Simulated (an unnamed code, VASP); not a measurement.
**Cross-check of CrTe between VASP and the unnamed code**

Aim: how closely do two programs agree when they are given the same cell, functional and k mesh? The cell comes out of the VASP series on this material, whose earlier steps may have relaxed, scaled or displaced it; both programs get it as it stands.

Program: the unnamed code. Level of theory: plane waves, with VASP 6.6.1 beside it; relaxation of cell and atoms at PBEsol and single point at HSE06. Results are calculated unless marked as measured.

In doubt: warnings of the run leave room for a lower electronic state, so energies may not be the lowest and differences between runs may mislead.

**1. Starting point**

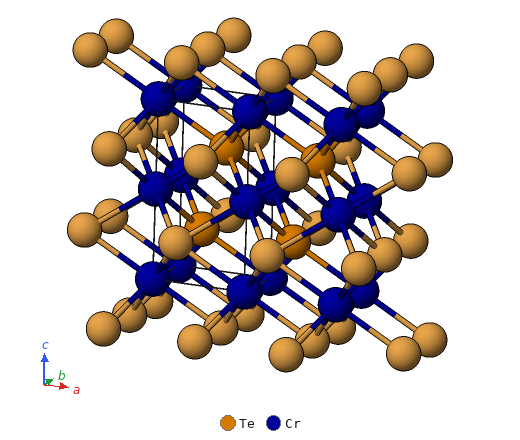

The starting structure, seen slightly off an axis (tellurium orange, chromium blue). 2×1×1 cells are drawn. Some periodic images of atoms are drawn too.

**2. VASP: relaxation of cell and atoms, PBEsol**

The relaxed volume is the usual yardstick between codes: its relative difference is about their pressure difference at one cell divided by the bulk modulus.

Lines of VASP's logs that name or quote its potential files are left out.

INCAR

```
SYSTEM = CrTe
PREC = Accurate
ENCUT = 450
EDIFF = 1E-06
NELM = 100
ISMEAR = 0
SIGMA = 0.05
LREAL = .FALSE.
ALGO = Normal
GGA = PS
NBANDS = 30
ISPIN = 2
MAGMOM = 0 0 3 3
LASPH = .TRUE.
LMAXMIX = 4
LORBIT = 11
LWAVE = .FALSE.
LCHARG = .FALSE.
KPAR = 8
IBRION = 2
NSW = 50
ISIF = 3
EDIFFG = -0.006
```

POSCAR

```
CrTe
1.0
    4.0284731270      0.0000000000      0.0000000000
   -2.0142365635      3.4887600664      0.0000000000
    0.0000000000      0.0000000000      5.9243313818
Te Cr
2 2
Direct
    0.6666666667      0.3333333333      0.7500000000
    0.3333333333      0.6666666667      0.2500000000
    0.0000000000      0.0000000000      0.5000000000
    0.0000000000      0.0000000000      0.0000000000
```

KPOINTS

```
Automatic mesh
0
Gamma
10 10 6
0 0 0
```

PAW data sets: Te and Cr_pv (PBE family, release 64).

Started as:

```console
mpirun -np 8 vasp_std
```

Numbers of over 12 decimals in the logs are rounded to 6 here.

What it wrote:

```text
[banner, memory and clock lines left out]
running    8 mpi-ranks, on    1 nodes
 distrk:  each k-point on    1 cores,    8 groups
 distr:  one band on    1 cores,    1 groups

 POSCAR found type information on POSCAR TeCr
 POSCAR found :  2 types and       4 ions
|                                                                             |
|           W    W    AA    RRRRR   N    N  II  N    N   GGGG   !!!           |
|           W    W   A  A   R    R  NN   N  II  NN   N  G    G  !!!           |
|           W    W  A    A  R    R  N N  N  II  N N  N  G       !!!           |
|           W WW W  AAAAAA  RRRRR   N  N N  II  N  N N  G  GGG   !            |
|           WW  WW  A    A  R   R   N   NN  II  N   NN  G    G                |
|           W    W  A    A  R    R  N    N  II  N    N   GGGG   !!!           |
|                                                                             |
|     For optimal performance we recommend to set                             |
|       NCORE = 2 up to number-of-cores-per-socket                            |
|     NCORE specifies how many cores store one orbital (NPAR=cpu/NCORE).      |
|     This setting can greatly improve the performance of VASP for DFT.       |
|     The default, NCORE=1 might be grossly inefficient on modern             |
|     multi-core architectures or massively parallel machines. Do your        |
|     Unfortunately you need to use the default for GW and RPA                |
|     calculations (for HF NCORE is supported but not extensively tested      |
|     yet).                                                                   |
|                                                                             |

|                                                                             |
|               ----> ADVICE to this user running VASP <----                  |
|                                                                             |
|     You enforced a specific xc type in the INCAR file but a different       |
|     [... a line on the potential file left out ...]
|     I HOPE YOU KNOW WHAT YOU ARE DOING!                                     |
|                                                                             |

 LDA part: xc-table for (Slater+PW92), standard interpolation
 POSCAR, INCAR and KPOINTS ok, starting setup
 FFT: planning ... GRIDC
 FFT: planning ... GRID_SOFT
 FFT: planning ... GRID
 WAVECAR not read
 entering main loop
       N       E                     dE             d eps       ncg     rms          rms(c)
DAV:   1     0.297874170955E+03    0.29787E+03   -0.17006E+04  7312   0.105E+03
DAV:   2    -0.122684668949E+02   -0.31014E+03   -0.29593E+03  6996   0.316E+02
DAV:   3    -0.279868305444E+02   -0.15718E+02   -0.15359E+02  8032   0.772E+01
DAV:   4    -0.283398272979E+02   -0.35300E+00   -0.35227E+00  7936   0.106E+01
DAV:   5    -0.283532026096E+02   -0.13375E-01   -0.13373E-01  9540   0.202E+00    0.138E+01
DAV:   6    -0.280566560675E+02    0.29655E+00   -0.11900E+01  7352   0.309E+01    0.124E+01
DAV:   7    -0.272920738796E+02    0.76458E+00   -0.30490E+00  7382   0.177E+01    0.486E+00
DAV:   8    -0.273131791670E+02   -0.21105E-01   -0.17012E-01  7814   0.178E+00    0.330E+00
DAV:   9    -0.273133753105E+02   -0.19614E-03   -0.23893E-02  8650   0.897E-01    0.119E+00
DAV:  10    -0.273155415871E+02   -0.21663E-02   -0.49938E-03  8698   0.490E-01    0.601E-01
DAV:  11    -0.273154889861E+02    0.52601E-04   -0.16405E-03  7976   0.199E-01    0.171E-01
DAV:  12    -0.273155777248E+02   -0.88739E-04   -0.25831E-04  7768   0.918E-02    0.718E-02
DAV:  13    -0.273155762410E+02    0.14839E-05   -0.19827E-05  8814   0.322E-02    0.167E-02
DAV:  14    -0.273155750062E+02    0.12348E-05   -0.28757E-06  6636   0.856E-03    0.774E-03
DAV:  15    -0.273155736665E+02    0.13397E-05   -0.72333E-07  4820   0.663E-03    0.251E-03
DAV:  16    -0.273155732890E+02    0.37755E-06   -0.72695E-08  4452   0.177E-03
   1 F= -.27315573E+02 E0= -.27313104E+02  d E =-.273156E+02  mag=     6.7426
[...]
2 F= -.27315606E+02 E0= -.27313122E+02  d E =-.322337E-04  mag=     6.7389
[...]
3 F= -.27315627E+02 E0= -.27313108E+02  d E =-.533044E-04  mag=     6.7309
[...]
4 F= -.27315628E+02 E0= -.27313104E+02  d E =-.152589E-05  mag=     6.7316
 trial-energy change:   -0.000002  1 .order   -0.000014   -0.000016   -0.000011
 step:   0.6040(harm=  0.6040)  dis= 0.00000  next Energy=   -27.315651 (dE=-0.243E-04)
 bond charge predicted
       N       E                     dE             d eps       ncg     rms          rms(c)
DAV:   1    -0.273158137210E+02   -0.18598E-03   -0.55382E-03  7224   0.518E-01    0.128E-01
DAV:   2    -0.273156702990E+02    0.14342E-03   -0.89639E-04  7486   0.276E-01    0.104E-01
DAV:   3    -0.273156152966E+02    0.55002E-04   -0.16543E-04  7424   0.129E-01    0.380E-02
DAV:   4    -0.273156127931E+02    0.25035E-05   -0.23609E-05  8190   0.227E-02    0.213E-02
DAV:   5    -0.273156130297E+02   -0.23658E-06   -0.37013E-06  7564   0.149E-02
   5 F= -.27315613E+02 E0= -.27313072E+02  d E =0.135637E-04  mag=     6.7324
 curvature:  -1.08 expect dE=-0.624E-05 dE for cont linesearch -0.592E-05
 trial: gam= 0.00000 g(F)=  0.121E-49 g(S)=  0.576E-05 ort =-0.397E-04 (trialstep = 0.283E+00)
 search vector abs. value=  0.576E-05
 reached required accuracy - stopping structural energy minimisation
```

From OUTCAR (step 2):

```text
ion  position               nearest neighbor table
   1  0.667  0.333  0.750-   3 2.76   4 2.76   3 2.76   4 2.76   3 2.76   4 2.76
   2  0.333  0.667  0.250-   3 2.76   4 2.76   3 2.76   4 2.76   3 2.76   4 2.76
   3  0.000  0.000  0.500-   1 2.76   2 2.76   2 2.76   1 2.76   1 2.76   2 2.76   4 2.96   4 2.96

  LATTYP: Found a hexagonal cell.
 ALAT       =     4.0284731270
 C/A-ratio  =     1.4706145964

 Subroutine GETGRP returns: Found 24 space group operations
 (whereof 12 operations were pure point group operations)

The static configuration has the point symmetry D_3d.
 The point group associated with its full space group is D_6h.

 Found     56 irreducible k-points:

   k-points           NKPTS =     56   k-points in BZ     NKDIM =     56   number of bands    NBANDS=     30

   dimension x,y,z NGX =    28 NGY =   28 NGZ =   42
   dimension x,y,z NGXF=    56 NGYF=   56 NGZF=   84

   ENCUT  =  450.0 eV  33.07 Ry    5.75 a.u.   6.97  6.97 10.25*2*pi/ulx,y,z

   NELECT =      36.0000    total number of electrons

 k-points in reciprocal lattice and weights: Automatic mesh
   0.00000000  0.00000000  0.00000000       0.002
   0.10000000 -0.00000000  0.00000000       0.010
   0.20000000 -0.00000000  0.00000000       0.010
   0.30000000 -0.00000000  0.00000000       0.010
   0.40000000  0.00000000  0.00000000       0.010
   0.50000000  0.00000000  0.00000000       0.005
   0.10000000  0.10000000  0.00000000       0.010
   0.20000000  0.10000000  0.00000000       0.020
   0.30000000  0.10000000  0.00000000       0.020
[...]
0.40000000  0.20000000  0.50000000       0.010
   0.30000000  0.30000000  0.50000000       0.010

 average (electrostatic) potential at core
       1 -85.9881       2 -85.9881       3 -67.0943       4 -67.0943

 E-fermi :   8.9695

 spin component 1
 k-point     1 :       0.0000    0.0000    0.0000
  band No.  band energies     occupation
    ...
     17       7.7246      1.00000
     18       7.7246      1.00000
     19       7.9524      1.00000
     20       7.9524      1.00000
     21       8.9621      0.58259
     22       9.2777      0.00000
     23      11.0087      0.00000
     24      11.0087      0.00000
     25      11.0124      0.00000
     26      12.3171      0.00000
    ...

 k-point     2 :       0.1000   -0.0000    0.0000
  band No.  band energies     occupation
    ...
     16       7.0418      1.00000
     17       7.5258      1.00000
     18       7.8162      1.00000
     19       7.8758      1.00000
     20       7.9502      1.00000
     21       9.2361      0.00000
     22       9.3089      0.00000
     23      10.1922      0.00000
     24      10.8991      0.00000
     25      11.9020      0.00000
    ...

 k-point     3 :       0.2000   -0.0000    0.0000
  band No.  band energies     occupation
    ...
     16       7.1673      1.00000
     17       7.4048      1.00000
     18       7.7929      1.00000
     19       7.8183      1.00000
     20       7.9449      1.00000
     21       9.0872      0.00043
     22       9.4946      0.00000
     23       9.8423      0.00000
     24      10.8496      0.00000
     25      12.2213      0.00000
    ...

 k-point     4 :       0.3000   -0.0000    0.0000
  band No.  band energies     occupation
    ...
     17       7.3813      1.00000
     18       7.6224      1.00000
     19       7.7309      1.00000
     20       7.9393      1.00000
     21       8.7163      1.00000
     22       8.9710      0.48307
     23      10.0721      0.00000
     24      10.9984      0.00000
     25      12.1687      0.00000
     26      13.1967      0.00000
    ...

 k-point     5 :       0.4000    0.0000    0.0000
  band No.  band energies     occupation
    ...
     18       7.4847      1.00000
     19       7.6848      1.00000
     20       7.9366      1.00000
     21       8.1675      1.00000
     22       8.7329      1.00000
     23      10.0358      0.00000
     24      11.1778      0.00000
     25      12.1372      0.00000
     26      12.8034      0.00000
     27      13.2507      0.00000
    ...

 k-point     6 :       0.5000    0.0000    0.0000
  band No.  band energies     occupation
    ...
     18       7.5449      1.00000
     19       7.6572      1.00000
     20       7.8940      1.00000
     21       7.9366      1.00000
     22       8.6869      1.00000
     23      10.0046      0.00000
     24      11.2510      0.00000
     25      12.1589      0.00000
     26      12.5483      0.00000
     27      13.1451      0.00000
    ...

  Total       -0.0139626     -0.0139626      0.0093616      0.0000000      0.0000000      0.0000000
  in kB       -0.2688492     -0.2688492      0.1802563      0.0000000      0.0000000      0.0000000
  external PRESSURE =      -0.1191473 kB  Pullay stress =       0.0000000 kB

  energy-cutoff  :      450.00
  volume of cell :       83.21
      direct lattice vectors                 reciprocal lattice vectors
     4.033023311  0.000000000  0.000000000     0.247952943  0.143155699  0.000000000
    -2.016511655  3.492700641  0.000000000    -0.000000000  0.286311397  0.000000000
     0.000000000 -0.000000000  5.907136627    -0.000000000 -0.000000000  0.169286757

 POSITION                                       TOTAL-FORCE (eV/Angst)
 -----------------------------------------------------------------------------------
      2.01651      1.16423      4.43035        -0.000000     -0.000000      0.000000
     -0.00000      2.32847      1.47678         0.000000      0.000000      0.000000
      0.00000     -0.00000      2.95357        -0.000000      0.000000      0.000000
      0.00000     -0.00000      0.00000         0.000000      0.000000      0.000000
 -----------------------------------------------------------------------------------
    total drift:                               -0.000000      0.000000     -0.000000

  FREE ENERGIE OF THE ION-ELECTRON SYSTEM (eV)
  ---------------------------------------------------
  free  energy   TOTEN  =       -27.3156130297 eV

  energy  without entropy=      -27.3105303681  energy(sigma->0) =      -27.31307170

 reached required accuracy - stopping structural energy minimisation

 total charge
# of ion       s       p       d       tot
------------------------------------------
    1        1.350   2.035   0.069   3.454
    2        1.350   2.035   0.069   3.454
    3        0.245   6.203   4.223  10.671
    4        0.245   6.203   4.223  10.671
--------------------------------------------------
tot          3.190  16.476   8.584  28.250

 magnetization (x)
# of ion       s       p       d       tot
------------------------------------------
    1        0.003  -0.126   0.023  -0.100
    2        0.003  -0.126   0.023  -0.100
    3        0.037   0.035   3.117   3.189
    4        0.037   0.035   3.117   3.189
--------------------------------------------------
tot          0.082  -0.183   6.281   6.179

[... 6 further parts left out ...]
```

(Continued in part 2 of 2.)

[Lines on the potential files, build, host, timing and source positions are cut from VASP's logs without a mark.]

[Logs are printed without paths, hosts, clocks, repeated set-up lines and the standing remarks that a program may print on its own settings, such as how far it seeks lower states.]

[Hosts, paths, dates, database ids (printed as entryN), source tags and the programs' standing remarks are cut or masked in the printed files.]
